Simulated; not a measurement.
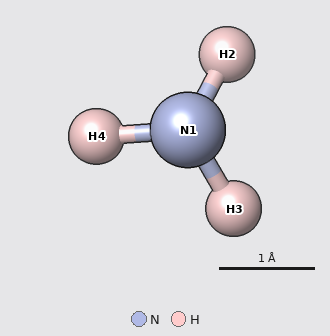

Figure 1. The input geometry (ball-and-stick view, seen on its broad side; atoms are numbered from 1 in the order of the input). Bond lengths as drawn: H–N 1.01 Å.

# Run report: NH3, geometry relaxation

System: NH3.
Method: RKS PBE0-D4/def2-TZVP.

Figures and captions count atoms from 1; the log counts them from 0 in places.

### The input
```yaml
crystal:
  periodic: [false, false, false]
  atoms:
    - {symbol: N, position_ang: [-0.057044, 0.124503, -2.639912]}
    - {symbol: H, position_ang: [0.921110, 0.110848, -2.379352]}
    - {symbol: H, position_ang: [-0.442196, 1.003093, -2.316479]}
    - {symbol: H, position_ang: [-0.517686, -0.615796, -2.125582]}
basis:
  gaussian: {orbitals: def2-TZVP}
hamiltonian: {xc: pbe0, dispersion: d4}
relax: {f_tol: 0.005, max_steps: 200}
```

Run on 4 threads of Arm Neoverse V2, 23 GiB of memory available, shared host.

Run as:
```bash
dft run in.yaml --threads 4 --pin off --events-out ev --progress --plain --max-ram 9574MiB
```

### The program's output
```
Functional definition: PBE0
  name "PBE0"
  cite "Adamo & Barone, J. Chem. Phys. 110, 6158 (1999) doi:10.1063/1.478522"
  cite "Perdew, Burke & Ernzerhof, Phys. Rev. Lett. 77, 3865 (1996) doi:10.1103/PhysRevLett.77.3865"
  parent pbe
  parameter a = 0.25
  parameter kappa = 0.804
  parameter beta = 0.06672455060314922
  exchange = (1 - a)*pbe_x(kappa = kappa, mu = beta*pi^2/3) + a*exact_x
  correlation = pbe_c(beta = beta)
287 factors; their error is unknown
mean field evaluation 1: about -1532.4556 eV, gradient 5.4e1 eV
mean field evaluation 2: about -1528.0170 eV, gradient 6.8e1 eV
mean field evaluation 4: about -1537.8009 eV, gradient 1.4e-1 eV
mean field evaluation 8: about -1537.7991 eV, gradient 2.2e-1 eV
mean field -1537.79919002 eV, -56.5130778757 hartree, gradient 2.6e-5 eV, S^2 0.000000; 0 other end points of the search recorded, 0 dependent functions left out
the calculation of the forces begins
reference -1537.79920633 eV, -56.5130784748 hartree; 5, 5 occupied and 44, 44 virtual orbitals, 287 factors
relax step   1: F+E_penalty+E_count = -1537.80829961 eV  Δ(F+E_penalty+E_count) = +0.000e0 eV  max|allowed force component| = 4.043e-2 eV/Å  Δτ_max = 0.0000 Å  (20 SCF iters, accepted)
these checks for a lower state are left out or cut short: starts, cluster_reference, orbital_swaps, neighbouring_geometries, increment
287 factors; their error is unknown
mean field evaluation 16: about -1537.8010 eV, gradient 6.8e-5 eV
mean field -1537.79927161 eV, -56.5130808739 hartree, gradient 8.6e-6 eV, S^2 0.000000; 0 other end points of the search recorded, 0 dependent functions left out
the calculation of the forces begins
reference -1537.79928791 eV, -56.5130814727 hartree; 5, 5 occupied and 44, 44 virtual orbitals, 287 factors
relax step   2: F+E_penalty+E_count = -1537.80838258 eV  Δ(F+E_penalty+E_count) = -8.297e-5 eV  max|allowed force component| = 3.194e-2 eV/Å  Δτ_max = 0.0014 Å  (25 SCF iters, accepted)
these checks for a lower state are left out or cut short: starts, cluster_reference, orbital_swaps, neighbouring_geometries, increment
287 factors; their error is unknown
mean field -1537.79926195 eV, -56.5130805189 hartree, gradient 8.6e-6 eV, S^2 0.000000; 0 other end points of the search recorded, 0 dependent functions left out
the calculation of the forces begins
reference -1537.79927823 eV, -56.5130811170 hartree; 5, 5 occupied and 44, 44 virtual orbitals, 287 factors
relax step   3: F+E_penalty+E_count = -1537.80838346 eV  Δ(F+E_penalty+E_count) = -8.848e-7 eV  max|allowed force component| = 4.137e-2 eV/Å  Δτ_max = 0.0032 Å  (26 SCF iters, accepted)
these checks for a lower state are left out or cut short: starts, cluster_reference, orbital_swaps, neighbouring_geometries, increment
287 factors; their error is unknown
mean field evaluation 32: about -1537.7993 eV, gradient 4.9e-5 eV
mean field -1537.79931146 eV, -56.5130823384 hartree, gradient 8.6e-6 eV, S^2 0.000000; 0 other end points of the search recorded, 0 dependent functions left out
the calculation of the forces begins
reference -1537.79932774 eV, -56.5130829367 hartree; 5, 5 occupied and 44, 44 virtual orbitals, 287 factors
relax step   4: F+E_penalty+E_count = -1537.80842723 eV  Δ(F+E_penalty+E_count) = -4.377e-5 eV  max|allowed force component| = 5.848e-4 eV/Å  Δτ_max = 0.0011 Å  (25 SCF iters, accepted)
```

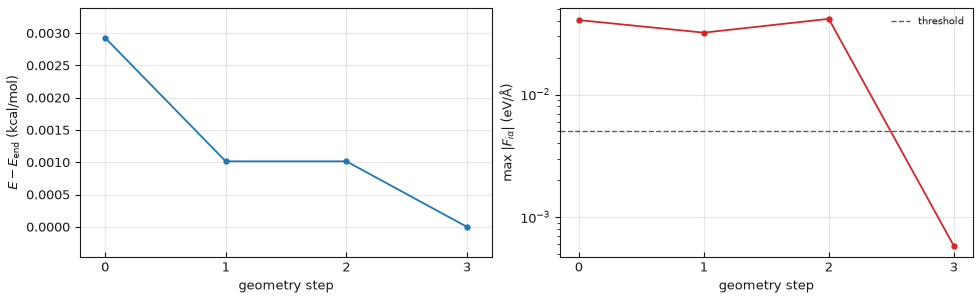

Figure 2. Progress of the relaxation, step by step (the first geometry is step 0 here and step 1 in the log). No atom moves by more than 0.005 Å after the best rigid fit. After 3 geometry steps the energy has fallen by next to nothing (0.0 kcal/mol). The largest force component goes from 0.04 to 0.00059 eV/Å.

```
287 factors; their error is unknown
mean field -1537.79931146 eV, -56.5130823384 hartree, gradient 8.6e-6 eV, S^2 0.000000; 1 other end points of the search recorded, 0 dependent functions left out
the calculation of the forces begins
reference -1537.79932774 eV, -56.5130829367 hartree; 5, 5 occupied and 44, 44 virtual orbitals, 287 factors
Total energy: -1537.80844351 eV, -56.5134179351 hartree
Atom 0 at    -0.057254     0.124384    -2.643422 Å, force     0.000049    -0.000116     0.000067 eV/Å
Atom 1 at     0.919820     0.110599    -2.378038 Å, force     0.000210    -0.000492    -0.000003 eV/Å
Atom 2 at    -0.441841     1.001689    -2.315221 Å, force    -0.000585     0.000051     0.000079 eV/Å
Atom 3 at    -0.516540    -0.614024    -2.124644 Å, force     0.000326     0.000557    -0.000143 eV/Å
Dipole moment:     0.041661     0.039129     0.347961 e Å
```

### Trajectory as extended XYZ (Å, eV, eV/Å), 4 frames, from step=1 to step=4
```
4
Properties=species:S:1:pos:R:3:forces:R:3 step=1 energy=-1537.80830
N    -0.0570    0.1245   -2.6399    0.0015   0.0042  -0.0404
H     0.9211    0.1108   -2.3794   -0.0101  -0.0050   0.0135
H    -0.4422    1.0031   -2.3165    0.0000  -0.0125   0.0134
H    -0.5177   -0.6158   -2.1256    0.0085   0.0133   0.0136
4
Properties=species:S:1:pos:R:3:forces:R:3 step=2 energy=-1537.80838
N    -0.0571    0.1245   -2.6413   -0.0001   0.0013  -0.0319
H     0.9204    0.1107   -2.3788    0.0021  -0.0021   0.0097
H    -0.4421    1.0023   -2.3160   -0.0024   0.0005   0.0101
H    -0.5171   -0.6149   -2.1252    0.0004   0.0003   0.0122
4
Properties=species:S:1:pos:R:3:forces:R:3 step=3 energy=-1537.80838
N    -0.0573    0.1244   -2.6445   -0.0018  -0.0044   0.0414
H     0.9202    0.1105   -2.3777   -0.0280   0.0023  -0.0088
H    -0.4421    1.0020   -2.3149    0.0130  -0.0247  -0.0110
H    -0.5166   -0.6142   -2.1242    0.0168   0.0268  -0.0216
4
Properties=species:S:1:pos:R:3:forces:R:3 step=4 energy=-1537.80843
N    -0.0573    0.1244   -2.6434    0.0000  -0.0001   0.0001
H     0.9198    0.1106   -2.3780    0.0002  -0.0005   0.0000
H    -0.4418    1.0017   -2.3152   -0.0006   0.0001   0.0001
H    -0.5165   -0.6140   -2.1246    0.0003   0.0006  -0.0001
```

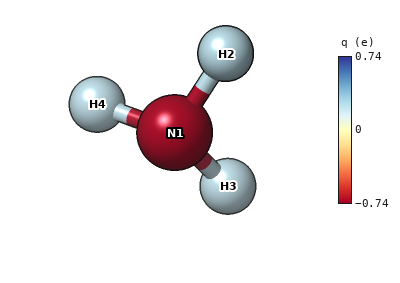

Figure 3. Mulliken charges, as the colour of each atom (ball-and-stick view, seen at a tilt; atoms are numbered from 1 in the order of the input; Mulliken charges depend strongly on the basis). By element: N −0.70 and H +0.23 e.

### Summary

- outcome: converged
- total energy: −1537.8084 eV
- mean-field energy: −1537.7993 eV
- dispersion energy: −0.0091 eV
- SCF solution under orbital rotations: stable
- largest force (length of the vector) at the end: 0.001 eV/Å
- dipole moment: 1.69 D
- wall time: 0.65 s (CPU time 1.9 s)
- peak memory: 0.58 GiB
